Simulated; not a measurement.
# Cs3Bi2Br9 (P-3m1): given cell or relaxed cell?

Wanted: the change of the gap of Cs3Bi2Br9 (P-3m1) on relaxing cell and ions.

Program: an electronic-structure code. Level of theory: r2SCAN, HSE06 and G0W0, plane waves, PAW. Results are calculated unless marked as measured.

**Experimental background.**

- Gap 2.5 eV: indirect gap from Tauc plot; UV-vis diffuse reflectance, Tauc plot; powder (antisolvent-crystallized powder) (“Cs3Bi2Br9/g-C3N4 Direct Z-Scheme Heterojunction for Enhanced Photocatalytic Reduction of CO2 to CO”, 2023, pmc:10601477).

- Gap 2.6 eV: direct gap from Tauc plot; UV-vis diffuse reflectance, Tauc plot; powder (antisolvent-crystallized powder) (“Cs3Bi2Br9/g-C3N4 Direct Z-Scheme Heterojunction for Enhanced Photocatalytic Reduction of CO2 to CO”, 2023, pmc:10601477).

## Step 1: The structure

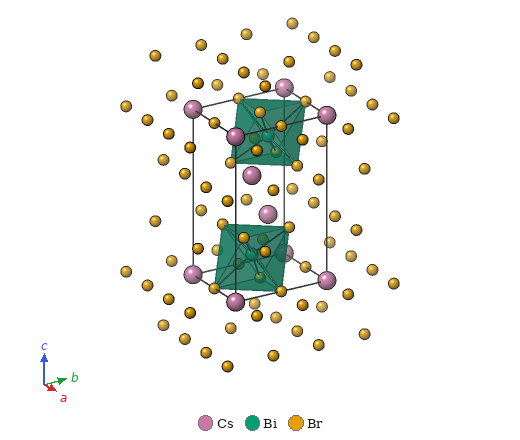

The cell as given, slightly off an axis (caesium pink, bismuth teal, bromine orange). Some periodic images of atoms are drawn too.

The cell and positions come from the Crystallography Open Database and are kept as given unless a step says otherwise. Spin-orbit coupling is left out unless a step names it. The default PAW set here is soft_2. Its files were made with PBE.

## Step 2: r2SCAN bands at the given cell

Levels along a band path, at the cheap level, show where the edges lie and whether the meshes to come will hold them.

This step: DFT, r2SCAN, plane waves, PAW.

Input file input.yaml:

```yaml
crystal:
  lattice:
    - [7.972, 0.0, 0.0]
    - [-3.986, 6.903954519, 0.0]
    - [0.0, 0.0, 9.867]
  atoms:
    - { symbol: Cs, position: [0.6666666667, 0.3333333333, 0.6669] }
    - { symbol: Cs, position: [0.3333333333, 0.6666666667, 0.3331] }
    - { symbol: Cs, position: [0.0, 0.0, 0.0] }
    - { symbol: Bi, position: [0.6666666667, 0.3333333333, 0.1918] }
    - { symbol: Bi, position: [0.3333333333, 0.6666666667, 0.8082] }
    - { symbol: Br, position: [0.5, 0.5, 0.0] }
    - { symbol: Br, position: [0.5, 0.0, 0.0] }
    - { symbol: Br, position: [0.0, 0.5, 0.0] }
    - { symbol: Br, position: [0.3353, 0.16765, 0.3394] }
    - { symbol: Br, position: [0.83235, 0.16765, 0.3394] }
    - { symbol: Br, position: [0.83235, 0.6647, 0.3394] }
    - { symbol: Br, position: [0.16765, 0.3353, 0.6606] }
    - { symbol: Br, position: [0.16765, 0.83235, 0.6606] }
    - { symbol: Br, position: [0.6647, 0.83235, 0.6606] }
kpoints:
  mp_grid: { grid: [6, 6, 2] }
  band_path:
    path:
      - [[0.0, 0.0, 0.0], [0.5, 0.0, 0.0], [0.33333333, 0.33333333, 0.0], [0.0, 0.0, 0.0], [0.0, 0.0, 0.5], [0.5, 0.0, 0.5], [0.33333333, 0.33333333, 0.5], [0.0, 0.0, 0.5]]
      - [[0.5, 0.0, 0.5], [0.5, 0.0, 0.0]]
      - [[0.33333333, 0.33333333, 0.5], [0.33333333, 0.33333333, 0.0]]
    npoints: 10
hamiltonian:
  xc: r2scan
scf:
  occupations: { method: fermi_dirac, width: 0.02 }
  n_extra_bands: 8
output:
  eigenvalues: true
  forces: true
  stress: true
  write_density: true
  write_potential: true
  elf: true
  volumetric_format: npy
```

Run with:

```sh
> dft run input.yaml --threads 3 --pin off --max-ram 92160MiB --backend cuda --events-out ev --progress --plain --runs-dir out --devices 1 --max-vram 13GiB
```

Numbers of over 12 decimals in the logs are rounded to 6 here.

What it wrote:

```text
scf.n_extra_bands = 8 over 60 filled bands (N_el = 120.0): the run solves 68 bands
GPUs: using 1 of 1 available (devices: 1).
Engine: dft, x86_64-unknown-linux-gnu
Pseudopotentials: kind: paw
Pseudopotential: Cs, paw, valence charge 9, recommended cutoff 500 eV (meta_gga), Cs.paw
Pseudopotential: Bi, paw, valence charge 15, recommended cutoff 500 eV (meta_gga), Bi.paw
Pseudopotential: Br, paw, valence charge 7, recommended cutoff 500 eV (meta_gga), Br.paw
Functional definition: r2SCAN
  parameter k0 = 0.174
  parameter k1 = 0.065
  parameter a1 = 4.9479
  exchange = r2scan_x(k0 = k0, k1 = k1, a1 = a1)
  correlation = r2scan_c
device memory: the entry about to start is reckoned to put 6.1 GiB on a device that reports 53.4 GiB free (of which the cap on the GPU budget leaves the run 13.0 GiB)
GPU FFT provider: cuFFT
GPU libraries: cuBLAS 13.8.2, cuFFT 12.4.0, cuSOLVER 12.3.4
Crystal: 14 atoms, lattice volume = 543.063 Å³
Basis set: ecut = 500 eV, 13781 PW (Γ), exchange–correlation on 240×240×288 points (64 copies of the dense FFT grid, shifted against one another)
Bands: 68, of which v1, the nominal top of the filled ones, is band 60 counted from 1 (59 counted from 0)
Symmetry: 12 space group operations
Space group: P-3m1 (ITA 164), of the structure as read, at distance tolerance 8.2e-5 Å
k-points: 14 of 72
Non-local potential: Cs, projectors of the file, l = 0: 3, l = 1: 2, l = 2: 2, l = 3: 2
Non-local potential: Bi, projectors of the file, l = 0: 2, l = 1: 2, l = 2: 2, l = 3: 2
Non-local potential: Br, projectors of the file, l = 0: 2, l = 1: 2, l = 2: 2
PAW form: soft (Blöchl's): semilocal exchange-correlation on the pseudo side does not see the compensation charge
PAW frozen core: Cs, regenerated for the run's functional (the file was generated under x = pbe(κ = 0.804, μ = 0.219515), c = pbe(β = 0.066725))
PAW frozen core: Bi, regenerated for the run's functional (the file was generated under x = pbe(κ = 0.804, μ = 0.219515), c = pbe(β = 0.066725))
PAW frozen core: Br, regenerated for the run's functional (the file was generated under x = pbe(κ = 0.804, μ = 0.219515), c = pbe(β = 0.066725))
PAW one-centre angular grid: Cs, 302 points (default); XC on 160 Gauss nodes
PAW one-centre angular grid: Bi, 590 points (default); XC on 160 Gauss nodes
PAW one-centre angular grid: Br, 302 points (default); XC on 160 Gauss nodes
Initial density: superposition of atomic densities (neutral atoms: chi_scale 0, normalization atom), corrected by the library's trained network
Initial wavefunctions: pseudopotential atomic-orbital guess
GPU buffer pool allocated for 259200 grid points (all kernels)
GPU transforms: local potential and band sums: pruned to the plane-wave sphere, on 60×60×72
[...]
SCF iter   6: F=—  HF=-67035.579293 eV  |F-HF|=—  |Δ(HF+E_count)|=   1.59e-6  Δρ=4.59e-6  dr2=1.33e-7  dr2_τ=6.67e-9  ethr=1.80e-9  ⟨swp⟩=2.0  Hψ=1765  notcnv=0  defer=27
SCF iter   7: F=-67035.579293 eV  HF=-67035.579293 eV  |F-HF|=3.93e-10  |Δ(HF+E_count)|=   1.08e-7  Δρ=1.17e-6  dr2=1.18e-8  dr2_τ=6.50e-10  ethr=8.33e-11  ⟨swp⟩=20.7  Hψ=9443  notcnv=0
SCF 1 converged in 7 iterations: F = -67035.579293 eV  dr2 = 1.18e-8
[...]
device memory: the entry about to start is reckoned to put 4.6 GiB on a device that reports 52.9 GiB free (of which the cap on the GPU budget leaves the run 13.0 GiB)
NSCF: frozen V_eff on 93 k-points
SCF converged after 7 iterations
Free energy (F): -67035.579293 eV
Harris-Foulkes:  -67035.579293 eV  (|F-HF|=3.93e-10)
Internal energy: -67035.579293 eV  (E = F + TS)
E sigma→0 (E₀):  -67035.579293 eV
Fermi energy:    4.161418 eV
--- Per-component energies (eV) ---
  E_band       = -782.399171
  E_kinetic    = 2233.139996
  E_local      = -7380.663569  (includes V_loc(G=0)·N_el)
  E_nonlocal   = 1846.179815
  E_hartree    = 2466.326197
  E_xc         = -3030.134795
  E_vxc        = -1762.354240  (∫ρ·V_xc dr)
  E_paw        = -57087.962115  (= ΣΔE_a)
  E_vpaw       = -745.739873  (= ΣTr[D̂ρ^β])
  E_aug_tail   = -0.000489  (compensation charges beyond the density's cutoff)
  E_vtau       = 94.384457  (kinetic-family band-sum trace: ∫τ·v_τ [+ j·A + Jᵃ·Aᵃ] dr)
  E_ewald      = -6082.941322
  E_core_change = 0.476989  (= ΣΔE_core)
  E_smearing   = -0.000000  (= −TS)
  E_closure    = 0.000000  (closes the sum)
  Σ components = -67035.579293   (vs F -67035.579293, Δ=0.00e0)
--- Forces (eV/Å), atoms counted from 1 ---
  atom   1  Cs     0.00000000    -0.00000000    -0.01260692
  atom   2  Cs    -0.00000000     0.00000000     0.01260692
  atom   3  Cs     0.00000000    -0.00000000     0.00000000
  atom   4  Bi     0.00000000    -0.00000000    -0.20760271
  atom   5  Bi     0.00000000     0.00000000     0.20760271
  atom   6  Br     0.00000000     0.00000000     0.00000000
  atom   7  Br    -0.00000000    -0.00000000     0.00000000
  atom   8  Br     0.00000000    -0.00000000    -0.00000000
  atom   9  Br    -0.15616397    -0.09016131     0.09120444
  atom  10  Br     0.15616397    -0.09016131     0.09120444
  atom  11  Br    -0.00000000     0.18032262     0.09120444
  atom  12  Br     0.00000000    -0.18032262    -0.09120444
  atom  13  Br    -0.15616397     0.09016131    -0.09120444
  atom  14  Br     0.15616397     0.09016131    -0.09120444
  max |Σ_I F_I| component: 8.33e-17 eV/Å
--- Stress (GPa, compression-positive) ---
        0.651526       0.000000       0.000000
        0.000000       0.651526      -0.000000
        0.000000      -0.000000       0.558844
  P = ⅓ Tr σ = 0.6206 GPa (6.206 kbar)
--- Band table (eV; the first three rows and the last of 14) ---
  k-point 0: bands = [... 56 lower, 1.8551, 1.8561, 1.9062, 2.6952, 5.5868, 6.2790, 6.2790, 7.4749, ... 4 higher]
  k-point 1: bands = [... 56 lower, 2.0373, 2.0373, 2.0399, 2.1885, 5.8059, 5.8059, 5.8407, 7.3656, ... 4 higher]
  k-point 2: bands = [... 56 lower, 1.7729, 1.8670, 1.9447, 2.6961, 5.8096, 6.2103, 6.2610, 7.3925, ... 4 higher]
  k-point 13: bands = [... 56 lower, 1.6826, 1.6826, 2.3294, 2.3294, 6.3752, 6.3752, 6.3997, 7.1100, ... 4 higher]
```

The job ended after 17 s (1 × NVIDIA H100 80GB HBM3 (shared by 6 runs) with 3 threads of AMD EPYC 7R13 (Zen 3), shared host; peak memory 2 GiB).

Reading the cycles: dr2 is the Hartree energy of the density residual (eV), the measure of convergence; HF is the Harris–Foulkes estimate of the energy, which meets the free energy F at convergence.

Numbers from this step:

```yaml
pressure: 0.6206 GPa
filled_bands: 60
gap: 2.887 eV
valence_top_at: k = (0.067, 0.067, 0.000)
conduction_bottom_at: Γ
least_direct_gap: 2.892 eV
```

The gap is indirect, with the least direct gap 0.004 eV higher.

## Step 3: Relaxing cell and ions

Gaps follow bond lengths, so the structure is brought to rest first.

input.yaml, the sections that differ from step 2:

```yaml
kpoints:
  mp_grid: { grid: [6, 6, 2] }
scf:
  occupations: { method: fermi_dirac, width: 0.02 }
relax:
  f_tol: 0.01
  max_steps: 60
  cell: {}
# crystal, hamiltonian: as in step 2
# output: removed
```

What it wrote:

```text
GPUs: using 1 of 1 available (devices: 1).
[...]
GPU FFT provider: cuFFT
GPU libraries: cuBLAS 13.8.2, cuFFT 12.4.0, cuSOLVER 12.3.4
Crystal: 14 atoms, lattice volume = 543.063 Å³
Basis set: ecut = 500 eV, 13781 PW (Γ), exchange–correlation on 240×240×288 points (64 copies of the dense FFT grid, shifted against one another)
Bands: 74, of which v1, the nominal top of the filled ones, is band 60 counted from 1 (59 counted from 0)
Symmetry: 12 space group operations
[...]
k-points: 14 of 72
[...]
GPU buffer pool allocated for 259200 grid points (all kernels)
[...]
SCF iter   1: F=—  HF=-67035.524603 eV  |F-HF|=—  |Δ(HF+E_count)|=         —  Δρ=2.75e-3  dr2=9.13e-2  dr2_τ=3.50e-2  ethr=1.77e-3  ⟨swp⟩=12.0  Hψ=5841  notcnv=0  defer=10
[...]
SCF iter   3: F=—  HF=-67035.579139 eV  |F-HF|=—  |Δ(HF+E_count)|=   3.39e-4  Δρ=4.08e-4  dr2=1.12e-3  dr2_τ=7.30e-5  ethr=8.33e-6  ⟨swp⟩=2.0  Hψ=1722  notcnv=0  defer=49
automatic band count: iteration 3 solves 70 bands in place of 74: the levels show a gap, and the empty bands left out lie too high to hold charge; the band table lists the bands solved (type scf.n_extra_bands for more)
SCF iter   4: F=—  HF=-67035.579056 eV  |F-HF|=—  |Δ(HF+E_count)|=   8.29e-5  Δρ=9.79e-5  dr2=4.47e-5  dr2_τ=2.85e-6  ethr=9.32e-7  ⟨swp⟩=2.1  Hψ=1565  notcnv=0  defer=49
[...]
SCF iter   7: F=-67035.579293 eV  HF=-67035.579293 eV  |F-HF|=1.37e-9  |Δ(HF+E_count)|=   1.32e-7  Δρ=1.21e-6  dr2=1.36e-8  dr2_τ=7.23e-10  ethr=8.33e-11  ⟨swp⟩=5.0  Hψ=3718  notcnv=0
SCF 1 converged in 7 iterations: F = -67035.579293 eV  dr2 = 1.36e-8
[...]
relax step   1: F+E_penalty+E_count = -67035.57929309 eV  Δ(F+E_penalty+E_count) = +0.000e0 eV  max|allowed force component| = 2.076e-1 eV/Å  Δτ_max = 0.0000 Å  P = +0.621 GPa  Ω = 543.063 Å³  (7 SCF iters, dr2 threshold 1.00e-7 eV, accepted)
[...]
relax step   2: F+E_penalty+E_count = -67035.60146198 eV  Δ(F+E_penalty+E_count) = -2.217e-2 eV  max|allowed force component| = 3.735e-2 eV/Å  Δτ_max = 0.0214 Å  P = +0.047 GPa  Ω = 549.719 Å³  energy of the carried Pulay correction = -6.461e-4 eV  (5 SCF iters, dr2 threshold 1.40e-6 eV, accepted)
[...]
relax step   4: F+E_penalty+E_count = -67035.60517065 eV  Δ(F+E_penalty+E_count) = -3.050e-4 eV  max|allowed force component| = 7.667e-3 eV/Å  Δτ_max = 0.0062 Å  P = -0.003 GPa  Ω = 555.996 Å³  energy of the carried Pulay correction = -1.248e-3 eV  (6 SCF iters, dr2 threshold 1.05e-8 eV, accepted)
[...]
relax step   5: F+E_penalty+E_count = -67035.60645968 eV  Δ(F+E_penalty+E_count) = -1.289e-3 eV  max|allowed force component| = 7.662e-3 eV/Å  Δτ_max = 0.0000 Å  P = -0.002 GPa  Ω = 555.996 Å³  stress off target by 8.12e-3 GPa  SCF on the basis re-selected at this cell (its energy is not comparable with the rows above)  (5 SCF iters)
basis re-selected at this cell: Δ(F+E_penalty+E_count) = -1.289e-3 eV, ΔP = +0.001 GPa vs the last step (what re-selecting the basis moved, of the pressure what is left beyond the Pulay correction that the steps carried, after the strain that the cell walked since its last selection, with what the two solves' SCF thresholds leave and, on support functions, any second-order correction that the steps lacked; it is no measure of the basis error at this ecutwfc). The dense FFT grid was sized anew with the basis: this SCF ran on 60×60×75 points, the steps before it on 60×60×72, so part of this shift can come from that change (see relax.cell in the input reference). [rest of the remark cut]
SCF converged after 5 iterations
Free energy (F): -67035.606460 eV
[...]
Internal energy: -67035.606460 eV  (E = F + TS)
E sigma→0 (E₀):  -67035.606460 eV
Fermi energy:    3.861936 eV
[...]
--- Forces (eV/Å), atoms counted from 1 ---
  atom   1  Cs     0.00000000     0.00000000    -0.00766215
  atom   2  Cs    -0.00000000     0.00000000     0.00766215
  atom   3  Cs    -0.00000000    -0.00000000     0.00000000
  atom   4  Bi     0.00000000     0.00000000    -0.00327324
  atom   5  Bi     0.00000000    -0.00000000     0.00327324
  atom   6  Br     0.00000000    -0.00000000     0.00000000
  atom   7  Br    -0.00000000    -0.00000000    -0.00000000
  atom   8  Br    -0.00000000    -0.00000000     0.00000000
  atom   9  Br    -0.00058431    -0.00033735     0.00121800
  atom  10  Br     0.00058431    -0.00033735     0.00121800
  atom  11  Br     0.00000000     0.00067470     0.00121800
  atom  12  Br    -0.00000000    -0.00067470    -0.00121800
  atom  13  Br    -0.00058431     0.00033735    -0.00121800
  atom  14  Br     0.00058431     0.00033735    -0.00121800
  max |Σ_I F_I| component: 5.80e-18 eV/Å
--- Stress (GPa, compression-positive) ---
        0.001241      -0.000000       0.000000
       -0.000000       0.001241       0.000000
        0.000000       0.000000      -0.008120
  P = ⅓ Tr σ = -0.0019 GPa (-0.019 kbar)
--- Band table (eV; the first three rows and the last of 14) ---
  k-point 0: bands = [... 56 lower, 1.6476, 1.6594, 1.7081, 2.3959, 5.2827, 5.9535, 5.9535, 7.1498, ... 10 higher]
  k-point 1: bands = [... 56 lower, 1.8316, 1.8316, 1.8345, 1.9270, 5.5111, 5.5238, 5.5238, 7.0431, ... 10 higher]
  k-point 2: bands = [... 56 lower, 1.5732, 1.6696, 1.7430, 2.4011, 5.4962, 5.8885, 5.9412, 7.0880, ... 10 higher]
  k-point 13: bands = [... 56 lower, 1.4918, 1.4918, 2.0648, 2.0648, 6.0476, 6.0476, 6.0676, 6.8125, ... 10 higher]
--- Relaxed structure (4 steps of the walk, 4 accepted, 1 SCFs on fresh bases) ---
  F+E_penalty+E_count = -67035.60645968 eV   max|allowed force component| = 7.662e-3 eV/Å   (the final SCF, on the basis selected at the relaxed cell)
  cell:  # Å, volume = 555.9958 Å³
    - [8.036579, 0, 0]
    - [-4.018290, 6.959882, 0]
    - [0, 0, 9.940275]
  atoms:
    - { symbol: Cs, position: [0.666667, 0.333333, 0.664143] }
    - { symbol: Cs, position: [0.333333, 0.666667, 0.335857] }
    - { symbol: Cs, position: [0, 0, 0] }
    - { symbol: Bi, position: [0.666667, 0.333333, 0.189957] }
    - { symbol: Bi, position: [0.333333, 0.666667, 0.810043] }
    - { symbol: Br, position: [0.5, 0.5, 0] }
    - { symbol: Br, position: [0.5, 0, 0] }
    - { symbol: Br, position: [0, 0.5, 0] }
    - { symbol: Br, position: [0.334349, 0.167175, 0.337503] }
    - { symbol: Br, position: [0.832825, 0.167175, 0.337503] }
    - { symbol: Br, position: [0.832825, 0.665651, 0.337503] }
    - { symbol: Br, position: [0.167175, 0.334349, 0.662497] }
    - { symbol: Br, position: [0.167175, 0.832825, 0.662497] }
    - { symbol: Br, position: [0.665651, 0.832825, 0.662497] }
```

The job ended after 22 s (1 × NVIDIA H100 80GB HBM3 (shared by 6 runs) with 3 threads; peak memory 1.2 GiB).

The steps of the relaxation:

```
step  energy less that of the first step (eV)  largest force component (eV/Å)  pressure (GPa)  volume (Å³)
   1                                   0.0000                          0.2076            0.62       543.06
   2                                  -0.0222                          0.0373            0.05       549.72
   3                                  -0.0256                          0.0129            0.00       556.17
   4                                  -0.0259                          0.0077            0.00       556.00
  5*                                  -0.0272                          0.0077            0.00       556.00
```

Relaxation steps marked * repeat the geometry before them on a plane-wave basis chosen anew for their cell, so energy and pressure can jump there.

Forces are held to the 12 operations that the run works with; a distortion that breaks them can't arise in this run.

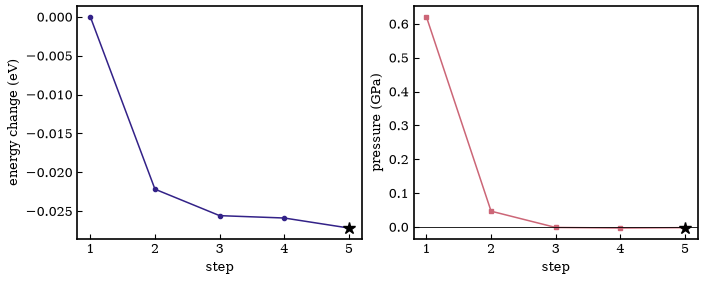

Energy and pressure along the relaxation. Stars mark steps on a basis chosen anew.

```
conventional cell, symmetrised  before  after  change
                         a (Å)   7.972  8.037  +0.8 %
                         b (Å)   7.972  8.037  +0.8 %
                         c (Å)   9.867  9.940  +0.7 %
              volume (Å³/atom)   38.79  39.71  +2.4 %
```

The atoms that moved most (Å, as changes of fractional coordinates times the final cell):

```
atom      dx      dy      dz  length
 Cs2   0.000   0.000   0.027   0.027
 Cs1   0.000   0.000  -0.027   0.027
Br13  -0.006   0.003   0.019   0.020
Br14   0.006   0.003   0.019   0.020
Br12   0.000  -0.007   0.019   0.020
Br10   0.006  -0.003  -0.019   0.020
Br11   0.000   0.007  -0.019   0.020
 Br9  -0.006  -0.003  -0.019   0.020
```

The relaxed structure:

```cif
data_structure
_symmetry_space_group_name_H-M 'P 1'
_symmetry_Int_Tables_number 1
_cell_length_a 8.0366
_cell_length_b 8.0366
_cell_length_c 9.9403
_cell_angle_alpha 90.000
_cell_angle_beta 90.000
_cell_angle_gamma 120.000
_cell_volume 556.00
loop_
_atom_site_label
_atom_site_type_symbol
_atom_site_fract_x
_atom_site_fract_y
_atom_site_fract_z
_atom_site_occupancy
Cs1 Cs 0.66667 0.33333 0.66414 1
Cs2 Cs 0.33333 0.66667 0.33586 1
Cs3 Cs 0.00000 0.00000 0.00000 1
Bi4 Bi 0.66667 0.33333 0.18996 1
Bi5 Bi 0.33333 0.66667 0.81004 1
Br6 Br 0.50000 0.50000 0.00000 1
Br7 Br 0.50000 0.00000 0.00000 1
Br8 Br 0.00000 0.50000 0.00000 1
Br9 Br 0.33435 0.16717 0.33750 1
Br10 Br 0.83283 0.16717 0.33750 1
Br11 Br 0.83283 0.66565 0.33750 1
Br12 Br 0.16717 0.33435 0.66250 1
Br13 Br 0.16717 0.83283 0.66250 1
Br14 Br 0.66565 0.83283 0.66250 1
```

[end of part 1 of 2]

[Paths, hosts, dates, memory and timing lines, banners, echoed tables and standing remarks are left out of the program output.]

[Logs are printed without paths, hosts, clocks, repeated set-up lines and the standing remarks that a program may print on its own settings, such as how far it seeks lower states.]

[Runs of the session that timed out or met a known fault of the program may be left out.]

[Cells called generated may have been cut or substituted from an entry of the Crystallography Open Database or the Materials Project.]

[Hosts, paths, dates, database ids (printed as entryN), source tags and the programs' standing remarks are cut or masked in the printed files.]
